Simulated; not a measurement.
# SeBr2: single points with varied inputs

Aim: run SeBr2 under a spread of inputs, and see what each costs and gives.

Method: the settings change from run to run; program: unnamed code, Gaussian basis.

## Step 1: The geometry

The geometry comes from an earlier relaxation with PBE-D4 in a triple-zeta def2 set; it is a stationary point.

3 atoms, charge 0, spin multiplicity 1.

Atoms are counted from 1 here; the program's logs count them from 0.

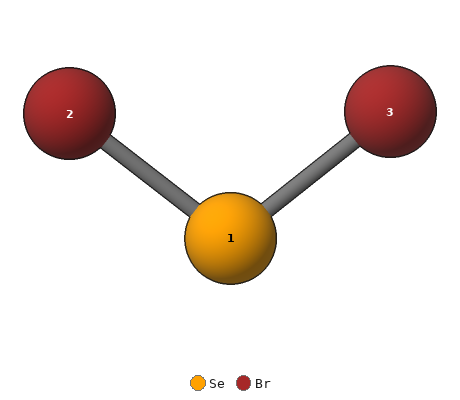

The geometry (selenium orange, bromine red); atoms are numbered from 1 in the order of the file.

## Step 2: B97M-V/def2-mTZVPP

File in.yaml:

```yaml
crystal:
  periodic: [false, false, false]
  atoms:
    - {symbol: Se, position_ang: [0.004980, -0.006750, -0.960428]}
    - {symbol: Br, position_ang: [1.833609, -0.019581, 0.489913]}
    - {symbol: Br, position_ang: [-1.838589, 0.026332, 0.470515]}
basis:
  gaussian: {orbitals: def2-mTZVPP}
hamiltonian: {xc: {name: B97M-V}}
scf: {omitted_lower_state_checks: [starts]}
output: {forces: true}
```

Started as:

```console
$ dft run in.yaml --threads 4 --pin off --events-out ev --progress --plain --max-ram 3916MiB
```

What it wrote:

```text
Functional definition: B97M-V
  name "B97M-V"
  cite "Mardirossian & Head-Gordon, J. Chem. Phys. 142, 074111 (2015) doi:10.1063/1.4907719"
  cite "Becke, J. Chem. Phys. 107, 8554 (1997) doi:10.1063/1.475007"
  cite "Vydrov & Van Voorhis, J. Chem. Phys. 133, 244103 (2010) doi:10.1063/1.3521275"
  # Of w^i u^j: cxij and so on, Table III.
  parameter cx00 = 1.000
  parameter cx01 = 1.308
  parameter cx02 = 1.901
  parameter cx10 = 0.416
  parameter cx11 = 3.070
  parameter css00 = 1.000
  parameter css02 = -1.855
  parameter css10 = -5.668
  parameter css32 = -20.497
  parameter css42 = -20.364
  parameter cos00 = 1.000
  parameter cos01 = 1.573
  parameter cos03 = -6.298
  parameter cos10 = 2.535
  parameter cos32 = -6.427
  parameter b = 6.0
  parameter c = 0.01
  gx(w, u) = cx00 + cx01*u + cx02*u^2 + (cx10 + cx11*u)*w
  gss(w, u) = css00 + css02*u^2 + css10*w + (css32*w^3 + css42*w^4)*u^2
  gos(w, u) = cos00 + cos01*u + cos03*u^3 + cos10*w + cos32*w^3*u^2
  exchange = spin_sum(e_x_unif_s*gx(b97_w, b97_u_x))
  correlation = spin_sum(e_c_pw_mod_same_spin*gss(b97_w, b97_u_same))
      + integral(e_c_pw_mod_opposite_spin*gos(b97_w_opposite, b97_u_opposite)) + vv10(b, c)
these checks for a lower state are left out or cut short: starts
1102 factors; their error is unknown
mean field evaluation 1: about -205405.2469 eV, gradient 9.5e0 eV
mean field evaluation 2: about -205404.9058 eV, gradient 1.4e1 eV
mean field evaluation 4: about -205405.4479 eV, gradient 3.5e-1 eV
mean field evaluation 8: about -205405.3739 eV, gradient 3.5e-2 eV
mean field evaluation 16: about -205405.3739 eV, gradient 4.2e-6 eV
mean field -205405.37394897 eV, -7548.5082638617 hartree, gradient 4.2e-6 eV, S^2 0.000000; 0 other end points of the search recorded, 0 dependent functions left out
the calculation of the forces begins
reference -205405.37399294 eV, -7548.5082654775 hartree; 52, 52 occupied and 56, 56 virtual orbitals, 1102 factors
Total energy: -205405.37399294 eV, -7548.5082654775 hartree
Atom 0 at     0.004980    -0.006750    -0.960428 Å, force     0.000093     0.000112     0.016245 eV/Å
Atom 1 at     1.833609    -0.019581     0.489913 Å, force    -0.063496     0.000737    -0.008528 eV/Å
Atom 2 at    -1.838589     0.026332     0.470515 Å, force     0.063402    -0.000849    -0.007718 eV/Å
Dipole moment:     0.000768    -0.001061    -0.151008 e Å
Checks for a lower state left out: starts
```

Wall time 13 s (4 threads of Intel Xeon at 2.50GHz, shared host).

Largest force 0.064 eV/Å, dipole 0.73 D.

## Step 3: LC-wPBE/STO-3G

Edit in.yaml of step 2 so:

```diff
@@ -7,5 +7,4 @@
 basis:
-  gaussian: {orbitals: def2-mTZVPP}
-hamiltonian: {xc: {name: B97M-V}}
+  gaussian: {orbitals: STO-3G}
+hamiltonian: {xc: {name: LC-wPBE}}
 scf: {omitted_lower_state_checks: [starts]}
-output: {forces: true}
```

Launched as before.

What it wrote:

```text
Functional definition: LC-wPBE
  name "LC-wPBE"
  cite "Vydrov & Scuseria, J. Chem. Phys. 125, 234109 (2006) doi:10.1063/1.2409292"
  cite "Heyd & Scuseria, J. Chem. Phys. 120, 7274 (2004) doi:10.1063/1.1668634"
  cite "Ernzerhof & Perdew, J. Chem. Phys. 109, 3313 (1998) doi:10.1063/1.476928"
  cite "Perdew, Burke & Ernzerhof, Phys. Rev. Lett. 77, 3865 (1996) doi:10.1103/PhysRevLett.77.3865"
  parent pbe
  parameter omega = 0.4/bohr
  exchange = pbe_x_sr(omega) + exact_x_lr(omega)
  correlation = pbe_c
these checks for a lower state are left out or cut short: starts
535 factors; integrals over basis functions are off by at most 8.7e-6 eV
157 factors; integrals over basis functions are off by at most 9.1e-7 eV
mean field evaluation 1: about -203154.0997 eV, gradient 1.0e1 eV
mean field evaluation 2: about -203154.7378 eV, gradient 3.1e0 eV
mean field evaluation 4: about -203154.7947 eV, gradient 5.5e-2 eV
mean field evaluation 8: about -203154.7869 eV, gradient 6.2e-4 eV
mean field -203154.78689854 eV, -7465.8007152611 hartree, gradient 2.3e-5 eV, S^2 0.000000; 0 other end points of the search recorded, 0 dependent functions left out
reference -203154.78689855 eV, -7465.8007152612 hartree; 52, 52 occupied and 2, 2 virtual orbitals, 535 factors
Total energy: -203154.78689855 eV, -7465.8007152612 hartree
Checks for a lower state left out: starts
```

Run time: 2.6 s. Hardware: 4 threads of Intel Xeon at 2.50GHz, shared host.

## Step 4: rPW86-PBE/def2-SVPD

Set apart from the defaults: atoms shaken by 0.08 Å, rVV10 dispersion.

File in.yaml:

```yaml
crystal:
  periodic: [false, false, false]
  atoms:
    - {symbol: Se, position_ang: [0.057392, 0.049952, -0.846951]}
    - {symbol: Br, position_ang: [1.877018, 0.039630, 0.600179]}
    - {symbol: Br, position_ang: [-1.849760, 0.097118, 0.472587]}
basis:
  gaussian: {orbitals: def2-SVPD}
hamiltonian: {xc: {name: rPW86-PBE}, dispersion: rvv10}
```

Launched as before.

What it wrote:

```text
Functional definition: rPW86-PBE+rVV10
  name "rPW86-PBE+rVV10"
  cite "Murray, Lee & Langreth, J. Chem. Theory Comput. 5, 2754 (2009) doi:10.1021/ct900365q"
  cite "Perdew, Burke & Ernzerhof, Phys. Rev. Lett. 77, 3865 (1996) doi:10.1103/PhysRevLett.77.3865"
  cite "Vydrov & Van Voorhis, J. Chem. Phys. 133, 244103 (2010) doi:10.1063/1.3521275"
  cite "Sabatini, Gorni & de Gironcoli, Phys. Rev. B 87, 041108(R) (2013) doi:10.1103/PhysRevB.87.041108"
  parent "pbe"
  exchange = rpw86_x
  correlation = pbe_c + rvv10(6.3, 0.0093)
1329 factors; their error is unknown
mean field evaluation 1: about -205475.0151 eV, gradient 1.8e1 eV
mean field evaluation 2: about -205474.8967 eV, gradient 1.6e1 eV
mean field evaluation 4: about -205475.3312 eV, gradient 8.1e-1 eV
mean field evaluation 8: about -205475.2909 eV, gradient 2.7e-2 eV
mean field evaluation 16: about -205475.2909 eV, gradient 5.2e-5 eV
mean field -205475.29092160 eV, -7551.0776652145 hartree, gradient 5.2e-5 eV, S^2 0.000000; 0 other end points of the search recorded, 0 dependent functions left out
reference -205475.29104047 eV, -7551.0776695827 hartree; 52, 52 occupied and 71, 71 virtual orbitals, 1329 factors
Total energy: -205475.29104047 eV, -7551.0776695827 hartree
```

It took 12 s on 4 threads of Intel Xeon at 2.50GHz, shared host.

## Step 5: RPBE/cc-pVDZ

Set apart from the defaults: coordinates scaled by 1.12, the search for lower states set to off.

File in.yaml:

```yaml
crystal:
  periodic: [false, false, false]
  atoms:
    - {symbol: Se, position_ang: [0.005577, -0.007560, -1.075679]}
    - {symbol: Br, position_ang: [2.053642, -0.021931, 0.548702]}
    - {symbol: Br, position_ang: [-2.059220, 0.029491, 0.526977]}
basis:
  gaussian: {orbitals: cc-pVDZ}
hamiltonian: {xc: {name: RPBE}}
scf: {lower_state_search: off}
output: {forces: true}
```

Same command.

What it wrote:

```text
Functional definition: RPBE
  name "RPBE"
  cite "Hammer, Hansen & Nørskov, Phys. Rev. B 59, 7413 (1999) doi:10.1103/PhysRevB.59.7413"
  cite "Perdew, Burke & Ernzerhof, Phys. Rev. Lett. 77, 3865 (1996) doi:10.1103/PhysRevLett.77.3865"
  parameter kappa = 0.804
  parameter beta = 0.06672455060314922
  exchange = rpbe_x(kappa = kappa, mu = beta*pi^2/3)
  correlation = pbe_c(beta = beta)
these checks for a lower state are left out or cut short: stability, starts, cluster_reference, orbital_swaps, neighbouring_geometries, increment
964 factors; integrals over basis functions are off by at most 7.2e-4 eV
mean field evaluation 1: about -205427.1157 eV, gradient 1.3e1 eV
mean field evaluation 2: about -205421.0685 eV, gradient 4.2e1 eV
mean field evaluation 4: about -205427.7643 eV, gradient 6.8e-1 eV
mean field evaluation 8: about -205427.7626 eV, gradient 1.4e-2 eV
mean field evaluation 16: about -205427.7626 eV, gradient 2.0e-6 eV
mean field -205427.76257163 eV, -7549.3310305687 hartree, gradient 2.0e-6 eV, S^2 0.000000; 0 other end points of the search recorded, 0 dependent functions left out
the calculation of the forces begins
reference -205427.76259689 eV, -7549.3310314972 hartree; 52, 52 occupied and 29, 29 virtual orbitals, 964 factors
Total energy: -205427.76259689 eV, -7549.3310314972 hartree
Atom 0 at     0.005577    -0.007560    -1.075679 Å, force    -0.011855     0.016093     2.289763 eV/Å
Atom 1 at     2.053642    -0.021931     0.548702 Å, force    -1.453847     0.010205    -1.152599 eV/Å
Atom 2 at    -2.059220     0.029491     0.526977 Å, force     1.465702    -0.026297    -1.137164 eV/Å
Dipole moment:     0.001167    -0.001601    -0.227888 e Å
Checks for a lower state left out: stability, starts, cluster_reference, orbital_swaps, neighbouring_geometries, increment
```

It took 6 s on 4 threads of Intel Xeon at 2.50GHz, shared host.

Largest force 2.290 eV/Å, dipole 1.09 D.

## Step 6: The runs in one table

```
              level  charge  multiplicity  geometry  functions  energy (eV)   time
 B97M-V/def2-mTZVPP       0             1   relaxed        108  -205405.374   13 s
     LC-wPBE/STO-3G       0             1   relaxed         54  -203154.787  2.6 s
rPW86-PBE/def2-SVPD       0             1    shaken        123  -205475.291   12 s
       RPBE/cc-pVDZ       0             1    scaled         81  -205427.763    6 s
```

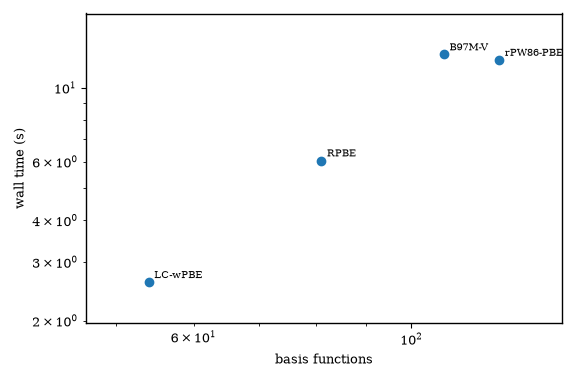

Wall time against the number of basis functions (shared host).

## Step 7: What came out

| quantity | value |
| --- | --- |
| runs | 4 |
| quickest | LC-wPBE/STO-3G, 2.6 s |
| slowest | B97M-V/def2-mTZVPP, 13 s |
| spread of total energies, same state and geometry | 2250.6 eV |

B97M-V/def2-mTZVPP took 5 times as long as LC-wPBE/STO-3G. The jobs differ in tasks and options as well as level. The totals spread over 2251 eV; they can't be compared across methods or bases. At the PBE-D4/def2-TZVP geometry and in the same state, runs without warnings or point charges leave forces up to 0.06 eV/Å (B97M-V/def2-mTZVPP), against 2.3 eV/Å where the atoms were moved.
